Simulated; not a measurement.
# AlN (P6_3mc): F_N, q = +2

Wanted: the geometry of F_N at charge +2 in AlN (P6_3mc), and the states that it brings. We take a cell of 72 host atoms with 1 N taken out and 1 F put in.

Program: an electronic-structure code. Level of theory: plane-wave PAW DFT, r2SCAN; relaxation and single points of a defect supercell at fixed charge in a uniform background. Results are calculated unless marked as measured.

**1. Set-up**

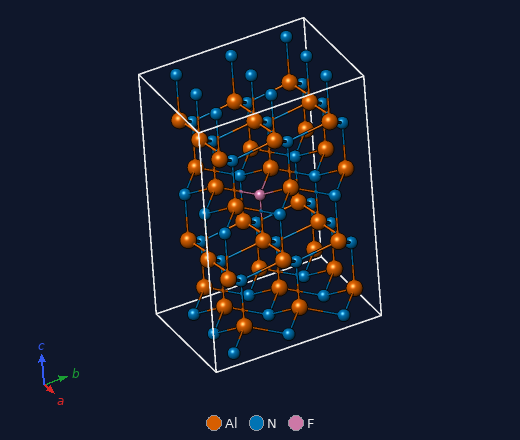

The cell as given, slightly off an axis (aluminium orange, nitrogen blue, fluorine pink). Some periodic images of atoms are drawn too.

The cell holds 72 atoms: 36 Al, 35 N and 1 F. Its edges and angles: a = 9.320 Å, b = 9.320 Å, c = 9.956 Å, α = 90.0°, β = 90.0°, γ = 120.0°. It derives from AlN (space group P6_3mc). Nearest the centre at fractional (0.556, 0.444, 0.440): F35 at 0.00 Å, Al26 at 1.89 Å, Al58 at 1.89 Å, Al34 at 1.89 Å, Al33 at 1.90 Å, N28 at 3.07 Å, N32 at 3.07 Å, N60 at 3.07 Å. The cell carries charge +2.

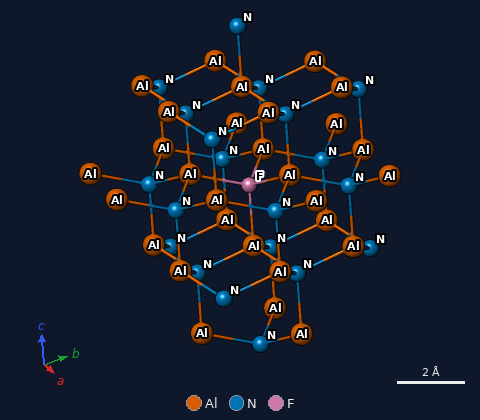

The atoms within 5 Å of the centre.

Structure file:

```xyz
72
Lattice="9.3196 0.0000 0.0000 -4.6598 8.0710 0.0000 0.0000 0.0000 9.9565" Properties=species:S:1:pos:R:3 pbc="T T T"
Al    1.5533    0.8968    2.4852
Al    0.0000    1.7936    4.9743
N     1.5533    0.8968    4.3848
N     0.0000    1.7936    1.8957
Al    1.5533    0.8968    7.4634
Al    0.0000    1.7936    9.9525
N     1.5533    0.8968    9.3631
N     0.0000    1.7936    6.8739
Al    0.0000    3.5871    2.4852
Al   -1.5533    4.4839    4.9743
N     0.0000    3.5871    4.3848
N    -1.5533    4.4839    1.8957
Al    0.0000    3.5871    7.4634
Al   -1.5533    4.4839    9.9525
N     0.0000    3.5871    9.3631
N    -1.5533    4.4839    6.8739
Al   -1.5533    6.2774    2.4852
Al   -3.1065    7.1742    4.9743
N    -1.5533    6.2774    4.3848
N    -3.1065    7.1742    1.8957
Al   -1.5533    6.2774    7.4634
Al   -3.1065    7.1742    9.9525
N    -1.5533    6.2774    9.3631
N    -3.1065    7.1742    6.8739
Al    4.6598    0.8968    2.4852
Al    3.1065    1.7936    4.9743
N     4.6598    0.8968    4.3848
N     3.1065    1.7936    1.8957
Al    4.6598    0.8968    7.4634
Al    3.1065    1.7936    9.9525
N     4.6598    0.8968    9.3631
N     3.1065    1.7936    6.8739
Al    3.1065    3.5871    2.4852
Al    1.5533    4.4839    4.9743
F     3.1065    3.5871    4.3848
N     1.5533    4.4839    1.8957
Al    3.1065    3.5871    7.4634
Al    1.5533    4.4839    9.9525
N     3.1065    3.5871    9.3631
N     1.5533    4.4839    6.8739
Al    1.5533    6.2774    2.4852
Al    0.0000    7.1742    4.9743
N     1.5533    6.2774    4.3848
N     0.0000    7.1742    1.8957
Al    1.5533    6.2774    7.4634
Al    0.0000    7.1742    9.9525
N     1.5533    6.2774    9.3631
N     0.0000    7.1742    6.8739
Al    7.7663    0.8968    2.4852
Al    6.2130    1.7936    4.9743
N     7.7663    0.8968    4.3848
N     6.2130    1.7936    1.8957
Al    7.7663    0.8968    7.4634
Al    6.2130    1.7936    9.9525
N     7.7663    0.8968    9.3631
N     6.2130    1.7936    6.8739
Al    6.2130    3.5871    2.4852
Al    4.6598    4.4839    4.9743
N     6.2130    3.5871    4.3848
N     4.6598    4.4839    1.8957
Al    6.2130    3.5871    7.4634
Al    4.6598    4.4839    9.9525
N     6.2130    3.5871    9.3631
N     4.6598    4.4839    6.8739
Al    4.6598    6.2774    2.4852
Al    3.1065    7.1742    4.9743
N     4.6598    6.2774    4.3848
N     3.1065    7.1742    1.8957
Al    4.6598    6.2774    7.4634
Al    3.1065    7.1742    9.9525
N     4.6598    6.2774    9.3631
N     3.1065    7.1742    6.8739
```

Known beforehand: the electronic dielectric constant, (4.49, 4.49, 4.72), and the static one, (8.15, 8.15, 9.65), computed on the host (DFPT, PBEsol, on the r2SCAN cell), and a cell off the functional's own equilibrium shifts the ionic part.

The cell's shortest repeat is 9.3 Å.

**2. Relaxation, r2SCAN**

Random displacements of about 0.05 Å break the site symmetry at the start, so that the relaxation can reach a distorted minimum if there is one. Forces are taken at one point at (¼, ¼, ¼). The cell holds 2 electrons fewer than the neutral one, with a uniform background that keeps it neutral on the whole.

Input file qp2.relax/input.yaml:

```yaml
crystal:
  lattice:
    - [9.31956554, 9.0e-08, 0.0]
    - [-4.65978284, 8.07098046, 0.0]
    - [0.0, 0.0, 9.95647772]
  atoms:
    - { symbol: Al, position: [0.22222222, 0.11111111, 0.24960167] }
    - { symbol: Al, position: [0.11111111, 0.22222222, 0.49960167] }
    - { symbol: "N", position: [0.22222222, 0.11111111, 0.44039833] }
    - { symbol: "N", position: [0.11111111, 0.22222222, 0.19039833] }
    - { symbol: Al, position: [0.22222222, 0.11111111, 0.74960167] }
    - { symbol: Al, position: [0.11111111, 0.22222222, 0.99960167] }
    - { symbol: "N", position: [0.22222222, 0.11111111, 0.94039833] }
    - { symbol: "N", position: [0.11111111, 0.22222222, 0.69039833] }
    - { symbol: Al, position: [0.22222222, 0.44444444, 0.24960167] }
    - { symbol: Al, position: [0.11111111, 0.55555556, 0.49960167] }
    - { symbol: "N", position: [0.22222222, 0.44444444, 0.44039833] }
    - { symbol: "N", position: [0.11111111, 0.55555556, 0.19039833] }
    - { symbol: Al, position: [0.22222222, 0.44444444, 0.74960167] }
    - { symbol: Al, position: [0.11111111, 0.55555556, 0.99960167] }
    - { symbol: "N", position: [0.22222222, 0.44444444, 0.94039833] }
    - { symbol: "N", position: [0.11111111, 0.55555556, 0.69039833] }
    - { symbol: Al, position: [0.22222222, 0.77777778, 0.24960167] }
    - { symbol: Al, position: [0.11111111, 0.88888889, 0.49960167] }
    - { symbol: "N", position: [0.22222222, 0.77777778, 0.44039833] }
    - { symbol: "N", position: [0.11111111, 0.88888889, 0.19039833] }
    - { symbol: Al, position: [0.22222222, 0.77777778, 0.74960167] }
    - { symbol: Al, position: [0.11111111, 0.88888889, 0.99960167] }
    - { symbol: "N", position: [0.22222222, 0.77777778, 0.94039833] }
    - { symbol: "N", position: [0.11111111, 0.88888889, 0.69039833] }
    - { symbol: Al, position: [0.55555556, 0.11111111, 0.24960167] }
    - { symbol: Al, position: [0.44444444, 0.22222222, 0.49960167] }
    - { symbol: "N", position: [0.55555556, 0.11111111, 0.44039833] }
    - { symbol: "N", position: [0.44444444, 0.22222222, 0.19039833] }
    - { symbol: Al, position: [0.55555556, 0.11111111, 0.74960167] }
    - { symbol: Al, position: [0.44444444, 0.22222222, 0.99960167] }
    - { symbol: "N", position: [0.55555556, 0.11111111, 0.94039833] }
    - { symbol: "N", position: [0.44444444, 0.22222222, 0.69039833] }
    - { symbol: Al, position: [0.55555556, 0.44444444, 0.24960167] }
    - { symbol: Al, position: [0.44444444, 0.55555556, 0.49960167] }
    - { symbol: F, position: [0.55555556, 0.44444444, 0.44039833] }
    - { symbol: "N", position: [0.44444444, 0.55555556, 0.19039833] }
    - { symbol: Al, position: [0.55555556, 0.44444444, 0.74960167] }
    - { symbol: Al, position: [0.44444444, 0.55555556, 0.99960167] }
    - { symbol: "N", position: [0.55555556, 0.44444444, 0.94039833] }
    - { symbol: "N", position: [0.44444444, 0.55555556, 0.69039833] }
    - { symbol: Al, position: [0.55555556, 0.77777778, 0.24960167] }
    - { symbol: Al, position: [0.44444444, 0.88888889, 0.49960167] }
    - { symbol: "N", position: [0.55555556, 0.77777778, 0.44039833] }
    - { symbol: "N", position: [0.44444444, 0.88888889, 0.19039833] }
    - { symbol: Al, position: [0.55555556, 0.77777778, 0.74960167] }
    - { symbol: Al, position: [0.44444444, 0.88888889, 0.99960167] }
    - { symbol: "N", position: [0.55555556, 0.77777778, 0.94039833] }
    - { symbol: "N", position: [0.44444444, 0.88888889, 0.69039833] }
    - { symbol: Al, position: [0.88888889, 0.11111111, 0.24960167] }
    - { symbol: Al, position: [0.77777778, 0.22222222, 0.49960167] }
    - { symbol: "N", position: [0.88888889, 0.11111111, 0.44039833] }
    - { symbol: "N", position: [0.77777778, 0.22222222, 0.19039833] }
    - { symbol: Al, position: [0.88888889, 0.11111111, 0.74960167] }
    - { symbol: Al, position: [0.77777778, 0.22222222, 0.99960167] }
    - { symbol: "N", position: [0.88888889, 0.11111111, 0.94039833] }
    - { symbol: "N", position: [0.77777778, 0.22222222, 0.69039833] }
    - { symbol: Al, position: [0.88888889, 0.44444444, 0.24960167] }
    - { symbol: Al, position: [0.77777778, 0.55555556, 0.49960167] }
    - { symbol: "N", position: [0.88888889, 0.44444444, 0.44039833] }
    - { symbol: "N", position: [0.77777778, 0.55555556, 0.19039833] }
    - { symbol: Al, position: [0.88888889, 0.44444444, 0.74960167] }
    - { symbol: Al, position: [0.77777778, 0.55555556, 0.99960167] }
    - { symbol: "N", position: [0.88888889, 0.44444444, 0.94039833] }
    - { symbol: "N", position: [0.77777778, 0.55555556, 0.69039833] }
    - { symbol: Al, position: [0.88888889, 0.77777778, 0.24960167] }
    - { symbol: Al, position: [0.77777778, 0.88888889, 0.49960167] }
    - { symbol: "N", position: [0.88888889, 0.77777778, 0.44039833] }
    - { symbol: "N", position: [0.77777778, 0.88888889, 0.19039833] }
    - { symbol: Al, position: [0.88888889, 0.77777778, 0.74960167] }
    - { symbol: Al, position: [0.77777778, 0.88888889, 0.99960167] }
    - { symbol: "N", position: [0.88888889, 0.77777778, 0.94039833] }
    - { symbol: "N", position: [0.77777778, 0.88888889, 0.69039833] }
  host:
    repeats: [3, 3, 2]
    atoms:
      - { symbol: Al, position: [0.66666667, 0.33333333, 0.49920333] }
      - { symbol: Al, position: [0.33333333, 0.66666667, 0.99920333] }
      - { symbol: "N", position: [0.66666667, 0.33333333, 0.88079667] }
      - { symbol: "N", position: [0.33333333, 0.66666667, 0.38079667] }
total_charge: 2
basis:
  ecutwfc: 500
  xc_grid: 2
hamiltonian:
  xc: r2scan
  pseudopotentials: { kind: paw, paw: { folder: soft_1 } }
kpoints:
  mp_grid: { grid: [1, 1, 1], shift: [0.25, 0.25, 0.25] }
scf:
  occupations: { method: fixed }
  max_iter: 80
output:
  forces: true
  charged_corrections:
    epsilon: [4.49, 4.49, 4.72]
    static_epsilon: [8.15, 8.15, 9.65]
    defect_position: [0.555556, 0.444444, 0.440398]
relax:
  f_tol: 0.02
  max_steps: 80
  random_displacement: { amplitude: 0.05, seed: 2816 }
checkpoint:
  write: "../qp2.relax.run"
  compress: false
  write_wavefunctions: true
  write_every: 100000
```

The run is started by

```bash
$ dft run input.yaml --threads 4 --pin off --max-ram 7536MiB --backend cpu --events-out ev --progress --plain --runs-dir out
```

Numbers of over 12 decimals in the logs are rounded to 6 here.

Output:

```text
[... repeated set-up lines and file paths are left out, and long positions are rounded to six places ...]
Engine: dft, aarch64-unknown-linux-gnu
Pseudopotentials: kind: paw
Pseudopotential: Al, paw, valence charge 3, recommended cutoff 500 eV (meta_gga), soft_1/Al.paw
Pseudopotential: N, paw, valence charge 5, recommended cutoff 500 eV (meta_gga), soft_1/N.paw
Pseudopotential: F, paw, valence charge 7, recommended cutoff 500 eV (meta_gga), soft_1/F.paw
Functional definition: r2SCAN
  parameter k0 = 0.174
  parameter k1 = 0.065
  parameter a1 = 4.9479
  exchange = r2scan_x(k0 = k0, k1 = k1, a1 = a1)
  correlation = r2scan_c
Crystal: 72 atoms, lattice volume = 748.907 Å³
Basis set: ecut = 500 eV, 18913 PW (Γ), exchange–correlation on 144×144×150 points (8 copies of the dense FFT grid, shifted against one another)
Bands: 216, of which v1, the nominal top of the filled ones, is band 144 counted from 1 (143 counted from 0)
Symmetry: 1 space group operations
k-points: 1
Non-local potential: Al, projectors of the file, l = 0: 2, l = 1: 2, l = 2: 1
Non-local potential: N, projectors of the file, l = 0: 2, l = 1: 2, l = 2: 1
Non-local potential: F, projectors of the file, l = 0: 2, l = 1: 2, l = 2: 1
PAW form: soft (Blöchl's): semilocal exchange-correlation on the pseudo side does not see the compensation charge
PAW frozen core: Al, regenerated for the run's functional (the file was generated under x = pbe(κ = 0.804, μ = 0.219515), c = pbe(β = 0.066725))
PAW frozen core: N, regenerated for the run's functional (the file was generated under x = pbe(κ = 0.804, μ = 0.219515), c = pbe(β = 0.066725))
PAW frozen core: F, regenerated for the run's functional (the file was generated under x = pbe(κ = 0.804, μ = 0.219515), c = pbe(β = 0.066725))
PAW one-centre angular grid: Al, 302 points (default); XC on 160 Gauss nodes
PAW one-centre angular grid: N, 302 points (default); XC on 160 Gauss nodes
PAW one-centre angular grid: F, 302 points (default); XC on 160 Gauss nodes
Initial density: superposition of atomic densities (chi_scale 0.1, normalization cell, long waves kept (reshape's long-wave potential 0.52 eV rms))
Initial wavefunctions: pseudopotential atomic-orbital guess
Functional: x = r2scan, c = r2scan; τ floored in thin density (d = 2e-4 eV/Å³)
SCF iter   1: F=—  HF=-33924.605458 eV  |F-HF|=—  |Δ(HF+E_count)|=         —  Δρ=1.56e-1  dr2=2.47e2  dr2_τ=2.17e1  ethr=3.10e-3  ⟨swp⟩=5.0  Hψ=691  notcnv=0  defer=66
preconditioner: auto → Resta (q_TF=auto, 2.327 Å⁻¹)  ε∞=3.2  [insulator: Δε(μ)=4.374 eV  Ē_g=15.398 eV  n_scr=156 (ndim 8)  ℏωp=23.0 eV  f_vac=0.000  ε∞_Penn≈3.2]
SCF iter   2: F=—  HF=-33861.450943 eV  |F-HF|=—  |Δ(HF+E_count)|=    6.32e1  Δρ=5.67e-2  dr2=1.96e1  dr2_τ=5.22e0  ethr=3.10e-3  ⟨swp⟩=6.0  Hψ=638  notcnv=0  defer=69
SCF iter   3: F=—  HF=-33862.708017 eV  |F-HF|=—  |Δ(HF+E_count)|=    1.26e0  Δρ=2.71e-2  dr2=4.82e0  dr2_τ=2.21e-1  ethr=3.10e-3  ⟨swp⟩=4.0  Hψ=603  notcnv=0  defer=70
SCF iter   4: F=—  HF=-33862.670156 eV  |F-HF|=—  |Δ(HF+E_count)|=   3.79e-2  Δρ=9.33e-3  dr2=4.02e-1  dr2_τ=4.84e-2  ethr=1.67e-3  ⟨swp⟩=4.0  Hψ=344  notcnv=0  defer=70
SCF iter   5: F=—  HF=-33862.626131 eV  |F-HF|=—  |Δ(HF+E_count)|=   4.40e-2  Δρ=1.83e-3  dr2=2.02e-2  dr2_τ=2.04e-3  ethr=1.40e-4  ⟨swp⟩=4.0  Hψ=374  notcnv=0  defer=70
SCF iter   6: F=—  HF=-33862.631406 eV  |F-HF|=—  |Δ(HF+E_count)|=   5.28e-3  Δρ=4.15e-4  dr2=1.23e-3  dr2_τ=1.24e-4  ethr=7.01e-6  ⟨swp⟩=4.0  Hψ=297  notcnv=0  defer=70
SCF iter   7: F=—  HF=-33862.631080 eV  |F-HF|=—  |Δ(HF+E_count)|=   3.27e-4  Δρ=1.94e-4  dr2=2.70e-4  dr2_τ=4.32e-5  ethr=4.27e-7  ⟨swp⟩=2.0  Hψ=362  notcnv=0  defer=70
SCF iter   8: F=—  HF=-33862.631036 eV  |F-HF|=—  |Δ(HF+E_count)|=   4.40e-5  Δρ=3.78e-5  dr2=1.18e-5  dr2_τ=6.63e-7  ethr=9.37e-8  ⟨swp⟩=2.0  Hψ=289  notcnv=0  defer=70
[...]
relax step  10: F+E_penalty+E_count = -33867.28147008 eV  Δ(F+E_penalty+E_count) = -1.198e-3 eV  max|allowed force component| = 2.152e-2 eV/Å  Δτ_max = 0.0111 Å  (5 SCF iters, dr2 threshold 1.62e-6 eV, accepted)
relax step  12: F+E_penalty+E_count = -33867.28165179 eV  Δ(F+E_penalty+E_count) = -6.180e-5 eV  max|allowed force component| = 7.316e-3 eV/Å  Δτ_max = 0.0014 Å  (5 SCF iters, accepted)
NSCF: frozen V_eff on 1 k-points
[...]
SCF 13 converged in 2 iterations: F = -33867.281652 eV  dr2 = 5.99e-9
NSCF: frozen V_eff on 1 k-points
[...]
SCF converged after 2 iterations
Free energy (F): -33867.281652 eV
Harris-Foulkes:  -33867.281652 eV  (|F-HF|=2.02e-9)
Internal energy: -33867.281652 eV  (E = F + TS)
E sigma→0 (E₀):  -33867.281652 eV
Fermi energy:    6.691425 eV
--- Per-component energies (eV) ---
  E_band       = 353.427900
  E_kinetic    = 5722.667404
  E_local      = -8040.079751  (includes V_loc(G=0)·N_el)
  E_nonlocal   = 1618.801607
  E_hartree    = 3005.092019
  E_xc         = -3466.148878
  E_vxc        = -4247.732747  (∫ρ·V_xc dr)
  E_paw        = -21855.067814  (= ΣΔE_a)
  E_vpaw       = -939.080846  (= ΣTr[D̂ρ^β])
  E_aug_tail   = 0.000646  (compensation charges beyond the density's cutoff)
  E_vtau       = 228.667598  (kinetic-family band-sum trace: ∫τ·v_τ [+ j·A + Jᵃ·Aᵃ] dr)
  E_ewald      = -10849.316834
  E_core_change = -3.230051  (= ΣΔE_core)
  E_smearing   = -0.000000  (= −TS)
  E_closure    = 0.000000  (closes the sum)
  E_deformation_potential = 34.431003  (in the stress; not in F)
  Σ components = -33867.281652   (vs F -33867.281652, Δ=0.00e0)
--- Forces (eV/Å), atoms counted from 1 ---
  atom   1  Al    -0.00422179     0.00283220     0.00053502
  atom   2  Al     0.00419996    -0.00262109    -0.00103070
  [... 23 atoms left out ...]
  atom  26  Al     0.00221574    -0.00043261    -0.00142008
  [... 1 atom left out ...]
  atom  28  N      0.00519826    -0.00476632     0.00033215
  [... 3 atoms left out ...]
  atom  32  N      0.00459855    -0.00420519     0.00070678
  atom  33  Al    -0.00443564     0.00301739     0.00003324
  atom  34  Al     0.00187677    -0.00127358     0.00181407
  atom  35  F     -0.00024176     0.00009078     0.00046471
  [... 4 atoms left out ...]
  atom  40  N      0.00461643    -0.00307998    -0.00146608
  [... 17 atoms left out ...]
  atom  58  Al     0.00141429    -0.00198409    -0.00116073
  [... 1 atom left out ...]
  atom  60  N      0.00615719    -0.00317539     0.00005647
  [... 3 atoms left out ...]
  atom  64  N      0.00552019    -0.00275291     0.00050496
  [... 8 atoms left out ...]
  max |Σ_I F_I| component: 2.26e-2 eV/Å
--- Charged-cell corrections in eV (Makov–Payne, q = +2.000 e, ε = [8.150, 8.150, 9.650]) ---
  F (periodic)     = -33867.281652  (uncorrected; the corrections below are reported, never added to it)
  E_corr1          = +1.051110  (monopole, q²α_M/2ε̄L, of the cell on which ε is isotropic)
  F Makov-Payne    = -33866.230542  (F + E_corr1; no measured alignment; for a localised charge, not one spread in a band: unchecked)
  no potential alignment in this run, which stands beside a crystal: run the host's input off dft write-host-input, and read the two finished runs by dft place-levels (neither reads a slab, a wire or a sheet, whose cell leaves a vacuum)
--- Band table (eV) ---
  k-point 0: bands = ["-20.1475", "-8.7337", "-8.4789", "-8.3919", [... 208 left out ...] "17.7539", "17.7846", "17.7908", "17.8347"]
--- Relaxed structure (12 steps of the walk, 12 accepted, 0 SCFs on fresh bases) ---
  F+E_penalty+E_count = -33867.28165179 eV   max|allowed force component| = 7.316e-3 eV/Å
  atoms:
    - { symbol: Al, position: [0.221476, 0.110960, 0.248733] }
    - { symbol: Al, position: [0.109837, 0.221439, 0.500786] }
    [... 23 atoms left out ...]
    - { symbol: Al, position: [0.434123, 0.201056, 0.507921] }
    [... 1 atom left out ...]
    - { symbol: N, position: [0.443430, 0.219099, 0.189010] }
    [... 3 atoms left out ...]
    - { symbol: N, position: [0.445875, 0.223924, 0.692725] }
    - { symbol: Al, position: [0.556043, 0.444464, 0.192781] }
    - { symbol: Al, position: [0.434428, 0.566060, 0.507922] }
    - { symbol: F, position: [0.555772, 0.444698, 0.455907] }
    [... 4 atoms left out ...]
    - { symbol: N, position: [0.445949, 0.554565, 0.692732] }
    [... 17 atoms left out ...]
    - { symbol: Al, position: [0.799435, 0.566354, 0.507923] }
    [... 1 atom left out ...]
    - { symbol: N, position: [0.781410, 0.557076, 0.189002] }
    [... 3 atoms left out ...]
    - { symbol: N, position: [0.776566, 0.554598, 0.692732] }
    [... 8 atoms left out ...]
```

Run time: 2.3 min. Hardware: 4 threads of Arm Neoverse V1, shared host; peak memory 1.6 GiB; 8.9 min of CPU time.

The steps of the relaxation:

```tsv
step	energy less that of the first step (eV)	largest force component (eV/Å)
1	0.0000	5.4565
2	-3.2825	2.6155
3	-4.5327	0.6270
4	-4.5929	0.3581
5	-4.6034	0.1914
6	-4.6156	0.1848
7	-4.6331	0.1923
8	-4.6475	0.0928
9	-4.6492	0.0834
10	-4.6504	0.0215
11	-4.6506	0.0201
12	-4.6506	0.0073
```

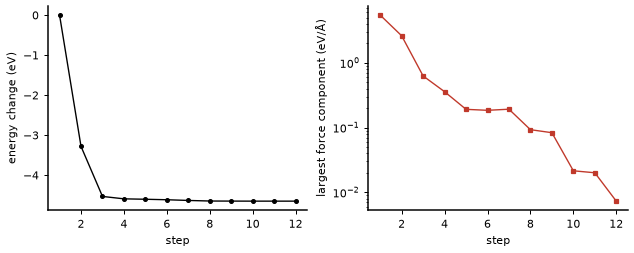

Energy and largest force along the relaxation.

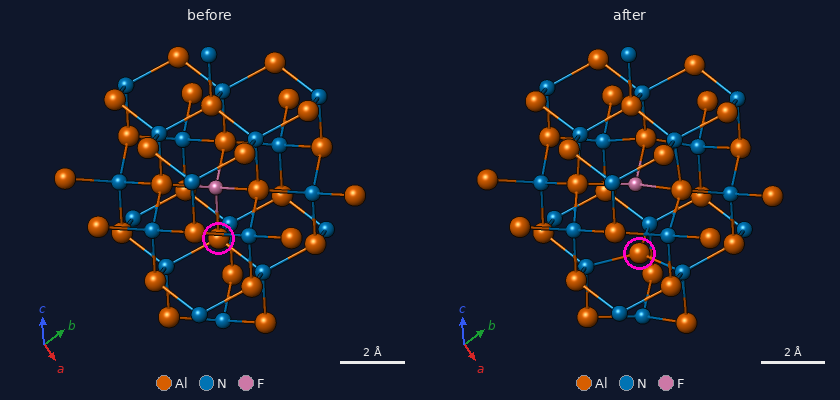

Before and after: the atoms that start within 5 Å of the centre. Al33, which moves most, is ringed if it is among them.

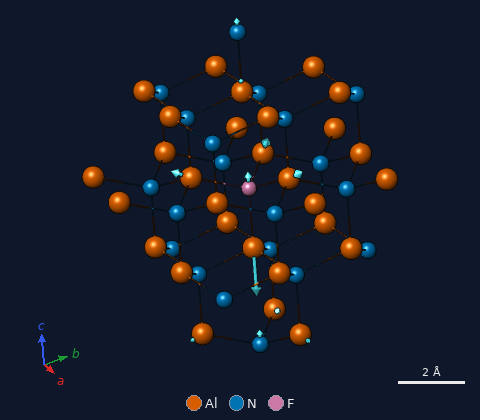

Displacements in the relaxation from the typed sites near the centre, exaggerated, the mean shift taken out; the longest in the cell stands for 0.57 Å.

The atoms that moved most (Å, from the sites as typed, ahead of the random displacement, the mean shift of all atoms taken out):

```tsv
atom	dx	dy	dz	length
Al33	0.001	0.000	-0.565	0.565
Al58	0.148	0.087	0.083	0.190
Al26	-0.001	-0.171	0.083	0.190
Al34	-0.146	0.084	0.083	0.188
F35	-0.003	0.002	0.155	0.155
N39	-0.002	0.001	0.114	0.114
Al62	0.063	0.037	-0.035	0.081
Al30	-0.001	-0.073	-0.035	0.081
```

The largest force component ends at 0.0073 eV/Å, within the tolerance of 0.02 eV/Å. The energy fell by 4.65 eV, counted from the randomly displaced start.

Neighbours of F35 at the end:

```tsv
atom	distance (Å)
Al34	2.026
Al26	2.033
Al58	2.034
Al33	2.620
N40	2.950
N32	2.955
N64	2.956
Al37	2.992
```

[end of part 1 of 2]

[Logs are printed without paths, hosts, clocks, repeated set-up lines and the standing remarks that a program may print on its own settings, such as how far it seeks lower states.]

[Hosts, paths, dates, database ids (printed as entryN), source tags and the programs' standing remarks are cut or masked in the printed files.]

[A defect's name tells the site on which it was built; relaxed atoms can leave that site.]

[For some hosts the program warned that the k-mesh of the response run may be too coarse for force constants and the static dielectric constant; such warnings are not shown here.]
